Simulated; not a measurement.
## Run report: Cu32O3, geometry relaxation (part 1 of 3)

- system: Cu32O3 (defect cell, 35 atoms in the cell)
- method: DFT PBE, scalar-relativistic, plane waves, PAW, spin-polarised

The structure derives from a Materials Project entry.

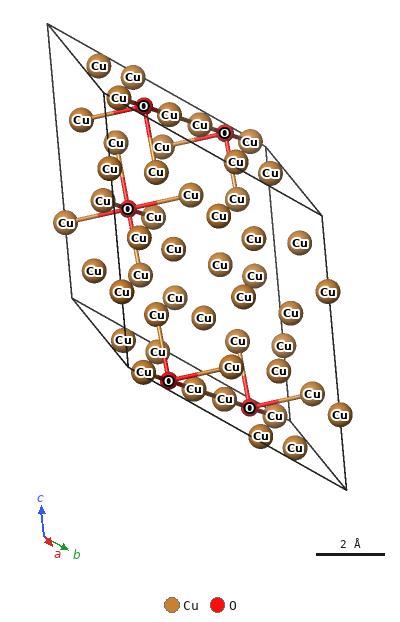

Figure 1. The structure as given in the input (ball-and-stick view of the cell of the calculation, seen slightly off an axis; bonded neighbours outside the cell are drawn too). An atom can appear more than once, as a periodic image.

Input
```yaml
crystal:
  lattice:
    - [6.175568, 0.0, -5.436576]
    - [-6.175568, 0.0, -5.436576]
    - [0.0, 6.31918, 5.436576]
  atoms:
    - { symbol: Cu, position: [0.143955, 0.856045, 0.5] }
    - { symbol: Cu, position: [0.643955, 0.356045, 0.5] }
    - { symbol: Cu, position: [0.643955, 0.856045, 0.0] }
    - { symbol: Cu, position: [0.143955, 0.356045, 0.0] }
    - { symbol: Cu, position: [0.856045, 0.643955, 0.0] }
    - { symbol: Cu, position: [0.356045, 0.143955, 0.0] }
    - { symbol: Cu, position: [0.356045, 0.643955, 0.5] }
    - { symbol: Cu, position: [0.856045, 0.143955, 0.5] }
    - { symbol: Cu, position: [0.9193823387, 0.6062047011, 0.5073917497], spin: 0.5 }
    - { symbol: Cu, position: [0.405901, 0.0941, 0.5] }
    - { symbol: Cu, position: [0.405901, 0.5941, 0.0] }
    - { symbol: Cu, position: [0.905901, 0.0941, 0.0] }
    - { symbol: Cu, position: [0.094099, 0.9059, 0.0] }
    - { symbol: Cu, position: [0.594099, 0.4059, 0.0] }
    - { symbol: Cu, position: [0.5949860529, 0.9054697511, 0.5006046657], spin: 0.5 }
    - { symbol: Cu, position: [0.094099, 0.4059, 0.5] }
    - { symbol: Cu, position: [0.7335246658, 0.7260645975, 0.7269544861], spin: 0.5 }
    - { symbol: Cu, position: [0.225662, 0.225662, 0.724162] }
    - { symbol: Cu, position: [0.225662, 0.725662, 0.224162] }
    - { symbol: Cu, position: [0.725662, 0.225662, 0.224162] }
    - { symbol: Cu, position: [0.9920317458, 0.9982246102, 0.7211332643], spin: 0.5 }
    - { symbol: Cu, position: [0.4985, 0.4985, 0.724162] }
    - { symbol: Cu, position: [0.498499, 0.998499, 0.224161] }
    - { symbol: Cu, position: [0.9985, 0.4985, 0.224162] }
    - { symbol: Cu, position: [0.7730383052, 0.779391207, 0.2778950469], spin: 0.5 }
    - { symbol: Cu, position: [0.274338, 0.274338, 0.275839] }
    - { symbol: Cu, position: [0.274338, 0.774338, 0.775839] }
    - { symbol: Cu, position: [0.774338, 0.274338, 0.775838] }
    - { symbol: Cu, position: [0.5095379219, 0.5041630119, 0.281835442], spin: 0.5 }
    - { symbol: Cu, position: [0.0015, 0.0015, 0.275838] }
    - { symbol: Cu, position: [0.0015, 0.5015, 0.775838] }
    - { symbol: Cu, position: [0.5015, 0.0015, 0.775838] }
    - { symbol: O, position: [0.25, 0.25, 0.5] }
    - { symbol: O, position: [0.25, 0.75, 0.0] }
    - { symbol: O, position: [0.75, 0.25, 0.0] }
magnetization:
  spin_polarized: true
basis:
  ecutwfc: 420
  fft_grid_basis: typed
kpoints:
  mp_grid: { grid: [2, 2, 2] }
hamiltonian:
  xc: pbe
  pseudopotentials: { kind: paw }
scf:
  occupations: { method: gaussian, width: 0.05 }
output:
  forces: true
  stress: false
  eigenvalues: false
  bader: false
  write_density: false
  volumetric_format: npy
  populations: true
relax:
  adjacent_minimum: "off"
  max_steps: 30
  f_tol: 0.05
```

Run on 4 threads of Intel Xeon @ 2.50GHz (Skylake/Cascade Lake), 16 GiB of memory available, shared host.

Launch command:
```bash
dft run input.yaml --threads 4 --pin off --max-ram 10240MiB --backend cpu --events-out ev --progress --plain --runs-dir out
```

Log
```
settings of this run that can trade accuracy for cost: output.eigenvalues: false. Do not mix this run's numbers with those of runs without the same settings; the input reference describes each key
Engine: dft, x86_64-unknown-linux-gnu
Pseudopotentials: kind: paw
Pseudopotential: Cu, paw, valence charge 19, recommended cutoff 420 eV (normal), Cu.paw
Pseudopotential: O, paw, valence charge 6, recommended cutoff 420 eV (normal), O.paw
Functional definition: PBE
  parameter kappa = 0.804
  parameter beta = 0.06672455060314922
  exchange = pbe_x(kappa = kappa, mu = beta*pi^2/3)
  correlation = pbe_c(beta = beta)
Crystal: 35 atoms, lattice volume = 424.320 Å³
Basis set: ecut = 420 eV, 8271 PW (Γ), exchange–correlation on 120×120×120 points (8 copies of the dense FFT grid, shifted against one another)
Bands: 378, of which v1, the nominal top of the filled ones, is band 313 counted from 1 (312 counted from 0)
Symmetry: 1 space group operations
Space group: P1 (ITA 1), of the structure as read, at distance tolerance 7.5e-5 Å
Magnetic group: BNS 1.1 (UNI 1), of the structure as read, at distance tolerance 7.5e-5 Å
k-points: 8
Non-local potential: Cu, projectors of the file, l = 0: 3, l = 1: 2, l = 2: 3, l = 3: 1
Non-local potential: O, projectors of the file, l = 0: 2, l = 1: 2, l = 2: 1
PAW form: soft (Blöchl's): semilocal exchange-correlation on the pseudo side does not see the compensation charge
PAW one-centre angular grid: Cu, 590 points (default); XC on 64 Gauss nodes
PAW one-centre angular grid: O, 110 points (default); XC on 64 Gauss nodes
Initial density: superposition of atomic densities (chi_scale 0.1, normalization cell, long waves kept (reshape's long-wave potential 0.45 eV rms))
Starting moments: Σ|m| = 3 μB on 6 of 35 sites
Initial wavefunctions: pseudopotential atomic-orbital guess
Functional: x = pbe(κ = 0.804, μ = 0.2195149727645171), c = pbe(β = 0.06672455060314922)
SCF iter   1: F=—  HF=-213727.213127 eV  |F-HF|=—  |Δ(HF+E_count)|=         —  Δρ=1.07e-1 (↑1.07e-1 ↓1.01e-1)  dr2=2.14e2  dr2_m=2.52e0  M=0.115 μB ∫|m|=0.544 μB  β_m=0.30  ethr=3.10e-3  ⟨swp⟩=4.1  Hψ=18051  notcnv=0  defer=126
preconditioner: auto → Kerker (q_TF=auto, 2.911 Å⁻¹)  [metal: Δε(μ)=0.009 eV  Ē_g=9.381 eV  σ=0.050 eV  W_gap=0.10  n_scr=164 (ndim 8)  ℏωp=34.7 eV  f_vac=0.000  D(μ)=10.93/eV (n_scr^D=62)]
spin=Collinear: Kerker preconditioning applied to the charge; magnetization (m = ρ↑ − ρ↓) channel mixes plain (no charge-response kernel on spin).
SCF iter   2: F=—  HF=-213708.875561 eV  |F-HF|=—  |Δ(HF+E_count)|=    1.83e1  Δρ=4.35e-2 (↑4.35e-2 ↓3.23e-2)  dr2=3.37e1  dr2_m=1.17e0  M=0.835 μB ∫|m|=0.841 μB  β_m=0.30  ethr=3.10e-3  ⟨swp⟩=3.0  Hψ=12235  notcnv=0  defer=898
SCF iter   3: F=—  HF=-213705.045800 eV  |F-HF|=—  |Δ(HF+E_count)|=    3.83e0  Δρ=3.42e-2 (↑3.29e-2 ↓3.42e-2)  dr2=3.21e1  dr2_m=7.40e-1  M=0.542 μB ∫|m|=0.554 μB  β_m=0.30  ethr=3.10e-3  ⟨swp⟩=2.5  Hψ=10176  notcnv=0  defer=892
SCF iter   4: F=—  HF=-213701.898304 eV  |F-HF|=—  |Δ(HF+E_count)|=    3.15e0  Δρ=1.90e-2 (↑1.90e-2 ↓1.73e-2)  dr2=1.02e1  dr2_m=4.01e-1  M=0.456 μB ∫|m|=0.465 μB  β_m=0.30  ethr=3.10e-3  ⟨swp⟩=2.2  Hψ=6060  notcnv=0  defer=892
SCF iter   5: F=—  HF=-213699.408896 eV  |F-HF|=—  |Δ(HF+E_count)|=    2.49e0  Δρ=1.74e-2 (↑1.74e-2 ↓1.72e-2)  dr2=2.57e0  dr2_m=2.19e-1  M=0.332 μB ∫|m|=0.342 μB  β_m=0.30  ethr=1.63e-3  ⟨swp⟩=2.5  Hψ=10279  notcnv=0  defer=898
SCF iter   6: F=—  HF=-213699.592227 eV  |F-HF|=—  |Δ(HF+E_count)|=   1.83e-1  Δρ=1.56e-2 (↑1.36e-2 ↓1.56e-2)  dr2=1.88e0  dr2_m=1.29e-1  M=0.253 μB ∫|m|=0.264 μB  β_m=0.30  ethr=4.11e-4  ⟨swp⟩=2.0  Hψ=8252  notcnv=0  defer=898
SCF iter   7: F=—  HF=-213699.647781 eV  |F-HF|=—  |Δ(HF+E_count)|=   5.56e-2  Δρ=1.10e-2 (↑9.76e-3 ↓1.10e-2)  dr2=9.86e-1  dr2_m=7.48e-2  M=0.207 μB ∫|m|=0.216 μB  β_m=0.30  ethr=3.01e-4  ⟨swp⟩=2.0  Hψ=5615  notcnv=0  defer=898
SCF iter   8: F=—  HF=-213699.206099 eV  |F-HF|=—  |Δ(HF+E_count)|=   4.42e-1  Δρ=6.58e-3 (↑6.58e-3 ↓6.03e-3)  dr2=2.84e-1  dr2_m=4.40e-2  M=0.164 μB ∫|m|=0.173 μB  β_m=0.30  ethr=1.58e-4  ⟨swp⟩=2.0  Hψ=8861  notcnv=0  defer=898
Mixer restart at iter 8: flushing history
spin-set hold released at iteration 8 (site moments contracting): the magnetisation degrees of freedom join the quasi-Newton model from the next iteration; the mixer history was flushed
SCF iter   9: F=—  HF=-213699.378054 eV  |F-HF|=—  |Δ(HF+E_count)|=   1.72e-1  Δρ=5.25e-3 (↑5.25e-3 ↓4.07e-3)  dr2=1.55e-1  dr2_m=2.52e-2  M=0.134 μB ∫|m|=0.141 μB  β_m=0.65  ethr=4.54e-5  ⟨swp⟩=2.1  Hψ=8518  notcnv=0  defer=898
SCF iter  10: F=—  HF=-213699.716488 eV  |F-HF|=—  |Δ(HF+E_count)|=   3.38e-1  Δρ=9.77e-3 (↑9.62e-3 ↓9.77e-3)  dr2=1.17e0  dr2_m=9.48e-4  M=0.042 μB ∫|m|=0.045 μB  β_m=0.22  ethr=2.47e-5  ⟨swp⟩=2.0  Hψ=10300  notcnv=0  defer=898  recentre
SCF iter  11: F=—  HF=-213699.533186 eV  |F-HF|=—  |Δ(HF+E_count)|=   1.83e-1  Δρ=2.86e-3 (↑2.86e-3 ↓2.07e-3)  dr2=6.29e-2  dr2_m=5.92e-3  M=0.076 μB ∫|m|=0.081 μB  β_m=0.44  ethr=2.47e-5  ⟨swp⟩=2.0  Hψ=10986  notcnv=0  defer=898
SCF iter  12: F=—  HF=-213699.542183 eV  |F-HF|=—  |Δ(HF+E_count)|=   9.00e-3  Δρ=8.37e-4 (↑8.37e-4 ↓8.16e-4)  dr2=7.68e-3  dr2_m=5.28e-5  M=0.019 μB ∫|m|=0.020 μB  β_m=0.42  ethr=1.01e-5  ⟨swp⟩=2.0  Hψ=8517  notcnv=0  defer=898
SCF iter  13: F=—  HF=-213699.544093 eV  |F-HF|=—  |Δ(HF+E_count)|=   1.91e-3  Δρ=3.71e-4 (↑3.23e-4 ↓3.71e-4)  dr2=3.43e-3  dr2_m=1.23e-4  M=0.019 μB ∫|m|=0.021 μB  β_m=0.45  ethr=1.23e-6  ⟨swp⟩=2.0  Hψ=10381  notcnv=0  defer=898
SCF iter  14: F=—  HF=-213699.544162 eV  |F-HF|=—  |Δ(HF+E_count)|=   6.88e-5  Δρ=1.93e-4 (↑1.93e-4 ↓1.87e-4)  dr2=1.47e-3  dr2_m=6.46e-5  M=0.015 μB ∫|m|=0.015 μB  β_m=0.72  ethr=5.49e-7  ⟨swp⟩=2.2  Hψ=6563  notcnv=0  defer=898
SCF iter  15: F=—  HF=-213699.544044 eV  |F-HF|=—  |Δ(HF+E_count)|=   1.18e-4  Δρ=2.25e-4 (↑2.11e-4 ↓2.25e-4)  dr2=7.84e-4  dr2_m=1.13e-6  M=0.004 μB ∫|m|=0.004 μB  β_m=0.54  ethr=2.35e-7  ⟨swp⟩=2.0  Hψ=7975  notcnv=0  defer=898
SCF iter  16: F=—  HF=-213699.543912 eV  |F-HF|=—  |Δ(HF+E_count)|=   1.32e-4  Δρ=8.10e-5 (↑8.10e-5 ↓7.62e-5)  dr2=1.59e-4  dr2_m=1.48e-6  M=0.001 μB ∫|m|=0.002 μB  β_m=0.61  ethr=1.25e-7  ⟨swp⟩=2.0  Hψ=7823  notcnv=0  defer=898
SCF iter  17: F=—  HF=-213699.543909 eV  |F-HF|=—  |Δ(HF+E_count)|=   3.13e-6  Δρ=7.01e-5 (↑6.69e-5 ↓7.01e-5)  dr2=7.18e-5  dr2_m=9.86e-7  M=0.000 μB ∫|m|=0.001 μB  β_m=0.54  ethr=2.53e-8  ⟨swp⟩=2.0  Hψ=8029  notcnv=0  defer=898
SCF iter  18: F=—  HF=-213699.543906 eV  |F-HF|=—  |Δ(HF+E_count)|=   2.96e-6  Δρ=6.66e-5 (↑6.66e-5 ↓6.35e-5)  dr2=5.00e-5  dr2_m=1.14e-6  M=-0.000 μB ∫|m|=0.001 μB  β_m=0.42  ethr=9.98e-9  ⟨swp⟩=3.1  Hψ=16307  notcnv=0
SCF iter  19: F=—  HF=-213699.543899 eV  |F-HF|=—  |Δ(HF+E_count)|=   6.79e-6  Δρ=3.02e-5 (↑3.02e-5 ↓2.33e-5)  dr2=1.06e-5  dr2_m=7.79e-7  M=-0.001 μB ∫|m|=0.001 μB  β_m=0.39  ethr=7.98e-9  ⟨swp⟩=3.1  Hψ=15612  notcnv=0
SCF iter  20: F=-213699.543897 eV  HF=-213699.543897 eV  |F-HF|=3.06e-7  |Δ(HF+E_count)|=   1.49e-6  Δρ=8.31e-6 (↑7.48e-6 ↓8.31e-6)  dr2=6.39e-7  dr2_m=1.11e-7  M=-0.001 μB ∫|m|=0.001 μB  ethr=1.70e-9  ⟨swp⟩=3.0  Hψ=13442  notcnv=0
WARN: the starting moments were not kept: the SCF closed with an absolute magnetisation of 6.2e-4 μB, where they sum to 3 μB in size (6 sites). That is at most 0.1 of that sum. Measured as dr2_m measures the in/out step, that magnetisation stands 2.2e-8 eV from none, at or under the dr2_threshold of 6.3e-5 eV: it is no larger than a step whose dr2_m would equal this threshold. The system may hold no moment; this SCF shows only that its start led to no more than that. To try another start: raise the starting moments (crystal.atoms[].spin, magnetization.per_species, magnetization.initial_magnetization, or on a non-collinear deck that types none of these the spinor_matrix: blocks that start its atoms; where the total moment is fixed, keep their sum and leave initial_magnetization as it is; typed ones take the place of any that the run laid by itself, positive ones on a crystal's lanthanoids without a Hubbard term where scf.initial_density.shell_occupations: [] is typed) or, if the notice of its spin-set hold's release reads "site moments contracting" or "site moments show no strong build", lengthen the hold (scf.mixing.spin_hold: { on: { confirm: 4 } }). Each may lead to a state that holds a moment. A second SCF, from the converged charge density, with the starting moments and any scf.initial_density.shell_occupations laid on it anew, would have followed, and was not run: the deck does not ask for one (magnetization.retry_lost_moments is false, the default). To let it run, set magnetization.retry_lost_moments: true and run the deck again, where that key's refused combinations let it; where memory then withholds it, that run's warning says so.
SCF 1 converged in 20 iterations: F = -213699.543897 eV  dr2 = 6.39e-7
  greatest PAW one-centre occupation: 1.000 electrons in one spin orbital (limit 2), on the Cu atom at site 17 (counted from 0), in its partial waves of l = 0
relax step   1: F+E_penalty+E_count = -213699.54389697 eV  Δ(F+E_penalty+E_count) = +0.000e0 eV  max|allowed force component| = 1.478e0 eV/Å  Δτ_max = 0.0000 Å  (20 SCF iters, dr2 threshold 6.25e-5 eV, accepted)
Initial density: handed on by an earlier stage of this run
Starting moments: Σ|m| = 3 μB on 6 of 35 sites; this step starts from the density that it was given
Initial wavefunctions: those handed on with the density
iter 1 solved again at ethr=9.78e-6 eV; its pass at ethr=3.10e-3 eV (dr2=6.12e-2 eV) is discarded
```

The run behind this (35 atoms in its input) needed 5.4 min of wall time on 4 threads of Intel Xeon Platinum 8259CL (Skylake/Cascade Lake). The machine was shared, so the time is rough. The program was a development build.
